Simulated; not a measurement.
**Single-point calculation of TiBr2**

- system: TiBr2 (3 atoms in the cell)
- method: DFT, PBEsol, PAW with the program's default frozen-core files, scalar-relativistic; levels and slopes on a fine mesh, independent-particle optical spectra, no spin polarisation

The structure derives from an entry of the Crystallography Open Database. It belongs to a series of runs on one base structure; here: PAW files in place of LAPW. Figures and captions count atoms from 1; the log counts them from 0 in places.

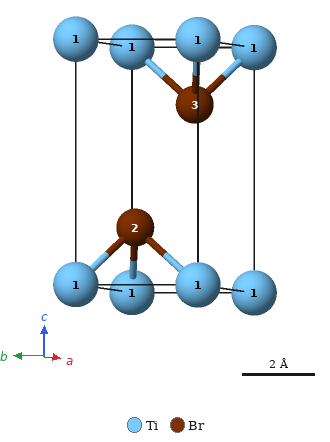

**Figure 1.** The structure (ball-and-stick view of the cell of the calculation, seen at an oblique angle; atoms are numbered from 1 in the order of the input). An atom can appear more than once, as a periodic image.

**Input**
```yaml
crystal:
  lattice:
    - [3.42326214053, 0.0, 0.0]
    - [-1.71163107026, 2.96463197751, 0.0]
    - [0.0, 0.0, 6.89150729445]
  atoms:
    - { symbol: Ti, position: [0.0, 0.0, 0.0] }
    - { symbol: Br, position: [0.333333333333, 0.666666666667, 0.243765710202] }
    - { symbol: Br, position: [0.666666666667, 0.333333333333, 0.756234289798] }
kpoints:
  mp_grid: { grid: [12, 12, 6] }
scf:
  occupations: { method: fermi_dirac, width: 0.08 }
hamiltonian:
  xc: pbesol
  pseudopotentials: { kind: paw }
output:
  forces: true
  stress: true
  eigenvalues: true
  eigenstates:
    nscf_kmesh: { grid: [14, 14, 8] }
    de_dk: true
    e_range: [-14, 14]
  optics:
    e_range: [0, 30]
    de: 0.2
    sigma: 0.25
    bands: { spectra_wanted_up_to: 30 }
    nscf_kmesh: { grid: [14, 14, 8] }
    drude_damping: 0.05
checkpoint:
  write: ck
  write_wavefunctions: false
```

Machine: 2 threads of Arm Neoverse V2, 24 GiB of memory available, shared host.

Run as:
```bash
dft run input.yaml --threads 2 --pin off --max-ram 6144MiB --backend cpu --events-out ev --progress --plain --runs-dir out
```

**Log**
```
Engine: dft, aarch64-unknown-linux-gnu
Pseudopotentials: kind: paw
Pseudopotential: Ti, paw, valence charge 12, recommended cutoff 420 eV (normal), Ti.paw
Pseudopotential: Br, paw, valence charge 7, recommended cutoff 420 eV (normal), Br.paw
Functional definition: PBEsol
  exchange = pbesol_x
  correlation = pbesol_c
Crystal: 3 atoms, lattice volume = 69.940 Å³
Basis set: ecut = 420 eV, 1355 PW (Γ), exchange–correlation on 48×48×96 points (8 copies of the dense FFT grid, shifted against one another)
Bands: 17, of which v1, the nominal top of the filled ones, is band 13 counted from 1 (12 counted from 0)
Symmetry: 12 space group operations
Space group: P-3m1 (ITA 164), of the structure as read, at distance tolerance 4.1e-5 Å
k-points: 100 of 864
Non-local potential: Ti, projectors of the file, l = 0: 3, l = 1: 2, l = 2: 3, l = 3: 1
Non-local potential: Br, projectors of the file, l = 0: 2, l = 1: 2, l = 2: 2
PAW form: soft (Blöchl's): semilocal exchange-correlation on the pseudo side does not see the compensation charge
PAW frozen core: Ti, regenerated for the run's functional, and the local potential with it (the file was generated under x = pbe(κ = 0.804, μ = 0.2195149727645171), c = pbe(β = 0.06672455060314922))
PAW frozen core: Br, regenerated for the run's functional, and the local potential with it (the file was generated under x = pbe(κ = 0.804, μ = 0.2195149727645171), c = pbe(β = 0.06672455060314922))
PAW one-centre angular grid: Ti, 590 points (default); XC on 64 Gauss nodes
PAW one-centre angular grid: Br, 110 points (default); XC on 64 Gauss nodes
Initial density: superposition of atomic densities (neutral atoms: chi_scale 0, normalization atom), corrected by the library's trained network
Initial wavefunctions: pseudopotential atomic-orbital guess
Functional: x = pbesol(κ = 0.804, μ = 0.12345679012345678), c = pbesol(β = 0.046)
SCF iter   1: F=—  HF=-7950.164695 eV  |F-HF|=—  |Δ(HF+E_count)|=         —  Δρ=4.05e-3  dr2=1.36e-2  ethr=1.77e-3  ⟨swp⟩=6.0  Hψ=9225  notcnv=0
preconditioner: auto → LDOS  [metal: Δε(μ)=0.012 eV  Ē_g=8.575 eV  σ=0.080 eV  W_gap=0.04  n_scr=22 (ndim 8)  ℏωp=18.8 eV  f_vac=0.047  D(μ)=2.44/eV (n_scr^D=22)  β→1.0]
SCF iter   2: F=—  HF=-7950.163041 eV  |F-HF|=—  |Δ(HF+E_count)|=   1.65e-3  Δρ=2.09e-3  dr2=4.00e-3  ethr=5.25e-5  ⟨swp⟩=2.0  Hψ=4100  notcnv=0
SCF iter   3: F=—  HF=-7950.161947 eV  |F-HF|=—  |Δ(HF+E_count)|=   1.09e-3  Δρ=4.33e-4  dr2=1.93e-4  ethr=1.54e-5  ⟨swp⟩=2.0  Hψ=3297  notcnv=0
SCF iter   4: F=—  HF=-7950.161908 eV  |F-HF|=—  |Δ(HF+E_count)|=   3.93e-5  Δρ=1.37e-4  dr2=1.88e-5  ethr=7.44e-7  ⟨swp⟩=2.3  Hψ=2516  notcnv=0
SCF iter   5: F=—  HF=-7950.161891 eV  |F-HF|=—  |Δ(HF+E_count)|=   1.67e-5  Δρ=4.83e-5  dr2=2.15e-6  ethr=7.21e-8  ⟨swp⟩=2.1  Hψ=2516  notcnv=0
SCF iter   6: F=—  HF=-7950.161890 eV  |F-HF|=—  |Δ(HF+E_count)|=   1.49e-6  Δρ=1.95e-5  dr2=2.30e-7  ethr=8.26e-9  ⟨swp⟩=2.8  Hψ=2845  notcnv=0
SCF iter   7: F=—  HF=-7950.161890 eV  |F-HF|=—  |Δ(HF+E_count)|=   4.62e-8  Δρ=4.34e-6  dr2=1.38e-8  ethr=8.84e-10  ⟨swp⟩=2.6  Hψ=2963  notcnv=0
SCF iter   8: F=—  HF=-7950.161890 eV  |F-HF|=—  |Δ(HF+E_count)|=   1.86e-9  Δρ=7.19e-7  dr2=1.88e-10  ethr=5.32e-11  ⟨swp⟩=2.9  Hψ=3078  notcnv=0
SCF iter   9: F=—  HF=-7950.161890 eV  |F-HF|=—  |Δ(HF+E_count)|=  1.59e-10  Δρ=1.22e-7  dr2=1.09e-11  ethr=1.00e-12  ⟨swp⟩=2.0  Hψ=2403  notcnv=0
SCF iter  10: F=-7950.161890 eV  HF=-7950.161890 eV  |F-HF|=3.64e-12  |Δ(HF+E_count)|=  5.46e-12  Δρ=1.83e-8  dr2=1.54e-13  ethr=1.00e-12  ⟨swp⟩=6.1  Hψ=7723  notcnv=0
SCF 1 converged in 10 iterations: F = -7950.161890 eV  dr2 = 1.54e-13
  greatest PAW one-centre occupation: 0.999 electrons in one spin orbital (limit 2), on the Ti atom at site 0 (counted from 0), in its partial waves of l = 0
```

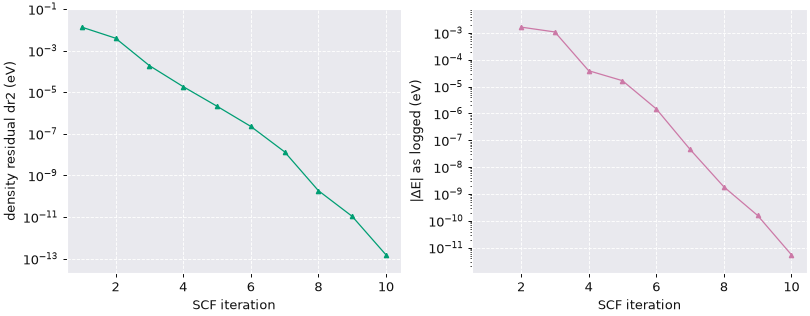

**Figure 2.** Convergence of the self-consistent field: density residual dr2 and size of the energy change against the SCF iteration. The residual falls at every step.

```
NSCF: frozen V_eff on 168 k-points
Optics k sum: 0 of 168 k-points
Optics k sum: 9 of 168 k-points
Optics k sum: 17 of 168 k-points
Optics k sum: 26 of 168 k-points
Optics k sum: 34 of 168 k-points
Optics k sum: 42 of 168 k-points
Optics k sum: 51 of 168 k-points
Optics k sum: 59 of 168 k-points
Optics k sum: 68 of 168 k-points
Optics k sum: 76 of 168 k-points
Optics k sum: 84 of 168 k-points
Optics k sum: 93 of 168 k-points
Optics k sum: 101 of 168 k-points
Optics k sum: 110 of 168 k-points
Optics k sum: 118 of 168 k-points
Optics k sum: 126 of 168 k-points
Optics k sum: 135 of 168 k-points
Optics k sum: 143 of 168 k-points
Optics k sum: 152 of 168 k-points
Optics k sum: 160 of 168 k-points
Optics k sum: 168 of 168 k-points
Optics k sum: 0 of 168 k-points
Optics k sum: 9 of 168 k-points
Optics k sum: 17 of 168 k-points
Optics k sum: 26 of 168 k-points
Optics k sum: 34 of 168 k-points
Optics k sum: 42 of 168 k-points
Optics k sum: 51 of 168 k-points
Optics k sum: 59 of 168 k-points
Optics k sum: 68 of 168 k-points
Optics k sum: 76 of 168 k-points
Optics k sum: 84 of 168 k-points
Optics k sum: 93 of 168 k-points
Optics k sum: 101 of 168 k-points
Optics k sum: 110 of 168 k-points
Optics k sum: 118 of 168 k-points
Optics k sum: 126 of 168 k-points
Optics k sum: 135 of 168 k-points
Optics k sum: 143 of 168 k-points
Optics k sum: 152 of 168 k-points
Optics k sum: 160 of 168 k-points
Optics k sum: 168 of 168 k-points
Optics k sum: 0 of 168 k-points
Optics k sum: 9 of 168 k-points
Optics k sum: 17 of 168 k-points
Optics k sum: 26 of 168 k-points
Optics k sum: 34 of 168 k-points
Optics k sum: 42 of 168 k-points
Optics k sum: 51 of 168 k-points
Optics k sum: 59 of 168 k-points
Optics k sum: 68 of 168 k-points
Optics k sum: 76 of 168 k-points
Optics k sum: 84 of 168 k-points
Optics k sum: 93 of 168 k-points
Optics k sum: 101 of 168 k-points
Optics k sum: 110 of 168 k-points
Optics k sum: 118 of 168 k-points
Optics k sum: 126 of 168 k-points
Optics k sum: 135 of 168 k-points
Optics k sum: 143 of 168 k-points
Optics k sum: 152 of 168 k-points
Optics k sum: 160 of 168 k-points
Optics k sum: 168 of 168 k-points
NSCF: frozen V_eff on 168 k-points
output.optics: what the bands over the 69 summed would add to eps1, eps2 and the energy-loss function is held between a lower and an upper bound (5 Lanczos steps). eps1, eps2 and their loss function (loss_summed_bands) are given on every row as the summed bands alone make them. Along an axis, on a row where the two bounds hold the loss function to about 1 % of the greater of itself and 0.5 % of |1/eps|, its cell (loss_completed) is given, with the completed eps1 and eps2 that it is formed of (a cell that is left empty reads nan in the table and null in the record). The two bounds hold it so along every axis on all 150 rows up to 30.000 eV. The run works to bound the rows up to 30.000 eV and no higher ones: a peak of the loss function over that energy may be left empty with no warning. To have the run work for it, set output.optics.bands.spectra_wanted_up_to to a higher energy. perfect_screening_sum, loss_f_sum_n_eff and, beside carriers, perfect_screening_limit are those of loss_summed_bands: over the bounded function the two sums would run over rows that are not all bounded, and lack what the bands left out lay past the top of the energy grid. Bounded is said of the bands left out alone, which are those that the basis at basis.ecutwfc holds: it says nothing of that cutoff, of the k-point mesh, of what the sum inside its cells errs by (eps2_relative_error), of the factors of all_electron_strengths, nor of how far the SCF is converged. The bands left out are taken at the k-points, and what their mean over the points' cells stands off that by is in neither bound: the run's estimate of it, which the test of a row counts in, is 0.02 % of |eps| at the most among the values given; where the mean stood off by over 0.5 % the points' spread read 0.1 to 3 times that
SCF converged after 10 iterations
Free energy (F): -7950.161890 eV
Harris-Foulkes:  -7950.161890 eV  (|F-HF|=3.64e-12)
Internal energy: -7950.111335 eV  (E = F + TS)
E sigma→0 (E₀):  -7950.136613 eV
Entropy (-TS):   -0.050554 eV (-16.851 meV/atom)
Fermi energy:    8.520475 eV
--- Per-component energies (eV) ---
  E_band       = -227.513910
  E_kinetic    = 541.595689
  E_local      = -2002.735492  (includes V_loc(G=0)·N_el)
  E_nonlocal   = 152.737026
  E_hartree    = 803.184334
  E_xc         = -620.659943
  E_vxc        = -330.502525  (∫ρ·V_xc dr)
  E_paw        = -5429.203104  (= ΣΔE_a)
  E_vpaw       = -194.977360  (= ΣTr[D̂ρ^β])
  E_aug_tail   = 0.000080  (compensation charges beyond the density's cutoff)
  E_ewald      = -1395.353850
  E_core_change = 0.323925  (= ΣΔE_core)
  E_smearing   = -0.050554  (= −TS)
  E_closure    = -0.000000  (closes the sum)
  Σ components = -7950.161890   (vs F -7950.161890, Δ=0.00e0)
--- Forces (eV/Å), atoms counted from 1 ---
  atom   1  Ti     0.00000000     0.00000000     0.00000000
  atom   2  Br    -0.00000000     0.00000000    -0.00138327
  atom   3  Br     0.00000000    -0.00000000     0.00138327
  max |Σ_I F_I| component: 2.31e-18 eV/Å
--- Stress (GPa, compression-positive) ---
       -0.004148       0.000000      -0.000000
        0.000000      -0.004148      -0.000000
       -0.000000      -0.000000       0.025108
  P = ⅓ Tr σ = 0.0056 GPa (0.056 kbar)
--- Band table (eV; the first three rows and the last of 100) ---
  k-point 0: bands = ["-48.9131", "-25.3051", "-25.2795", "-25.2795", "-9.1919", "-8.6208", "1.1524", "4.3116", "4.6206", "4.6206", "5.8422", "5.8422", "7.9063", "8.5685", "8.5685", "10.0485", "10.0485"]
  k-point 1: bands = ["-48.9131", "-25.3051", "-25.2795", "-25.2795", "-9.1711", "-8.6469", "1.2737", "4.0379", "4.6265", "4.6265", "5.8306", "5.8306", "8.0351", "8.5675", "8.5675", "10.0634", "10.0634"]
  k-point 2: bands = ["-48.9131", "-25.3051", "-25.2795", "-25.2795", "-9.1218", "-8.7064", "1.5855", "3.4677", "4.6386", "4.6386", "5.8071", "5.8071", "8.2303", "8.5657", "8.5657", "10.0933", "10.0933"]
  k-point 99: bands = ["-48.8997", "-25.3688", "-25.3688", "-25.2704", "-7.9813", "-7.9813", "2.1824", "2.1824", "2.2068", "2.8413", "3.5297", "3.5297", "8.9006", "8.9006", "9.4416", "10.5934", "10.5934"]
--- Fermi surface from the table of eigenstates, both spin states counted (twice the sheets' area in a run without spin) ---
  How far the three rows differ hints at the mesh's error and does not bound it.
  reading                E - E_F (eV)   area (Å⁻²)  resistivity times mean free path along x, y, z (Ω·m²), under one mean free path over the surface
  by tetrahedra                0.0451       18.011  1.2608e-15  1.2608e-15  5.5203e-15
  by the states' slopes        0.0266       18.095  1.1706e-15  1.1706e-15  1.4889e-14
  on every second point        0.0467        9.159  2.5729e-15  2.5729e-15  8.2368e-15
```

**Results in brief**

| quantity | value |
| --- | --- |
| outcome | converged |
| space group (tolerance 0.01 Å) | P-3m1 (164) |
| electrons treated | 26 |
| free energy | −7950.1619 eV |
| Fermi energy | 8.520 eV |
| pressure | 0.01 GPa |
| largest force (length of the vector) | 0.001 eV/Å |
| wall time | 7.9 min (CPU time 11 min) |
| peak memory | 1.7 GiB |

The program warns: the optical spectrum is taken on partly filled bands.
